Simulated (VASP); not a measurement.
# Electron bands of ZrS₂ by LDA, PBE and r²SCAN

ZrS₂ in the trigonal space group P3̄m1; a = 3.661 Å and c = 5.827 Å. The same cell and path were run with LDA, PBE and r²SCAN in VASP. Each set has its zero at its own valence-band top.

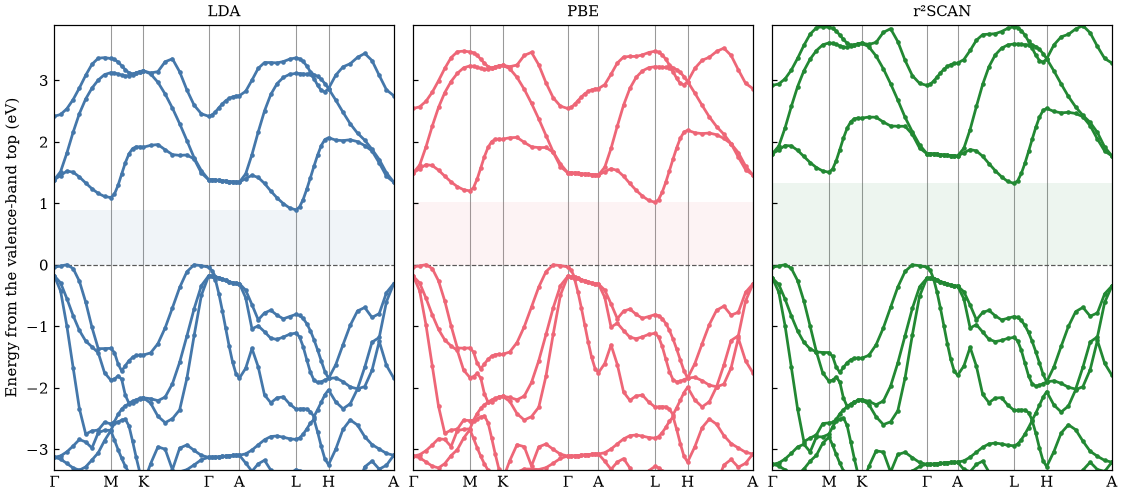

| functional | gap on the path (eV) | smallest vertical gap (eV) | valence top | conduction bottom |
| --- | --- | --- | --- | --- |
| LDA | 0.89 | 1.42 | between Γ and M (about 22 % of the way from Γ) | L |
| PBE | 1.02 | 1.53 | between Γ and M (about 22 % of the way from Γ) | L |
| r²SCAN | 1.32 | 1.85 | between Γ and M (about 22 % of the way from Γ) | L |

r²SCAN gives the widest gap on this path, 1.32 eV, and LDA the narrowest, 0.89 eV: 0.43 eV apart. Both band edges stay at the same points.

Unless a measurement is named, the values are calculated.

Measured cost of the runs behind these results (VASP, SCF and bands, ZrS2, 3 atoms, k-mesh 8×8×4, cutoff 350 eV), all on 4 MPI ranks of Intel Xeon 6975P-C (Granite Rapids), shared host:

| level | wall time |
| --- | --- |
| LDA | 6.8 s |
| PBE | 6.8 s |
| r2SCAN | 24 s |
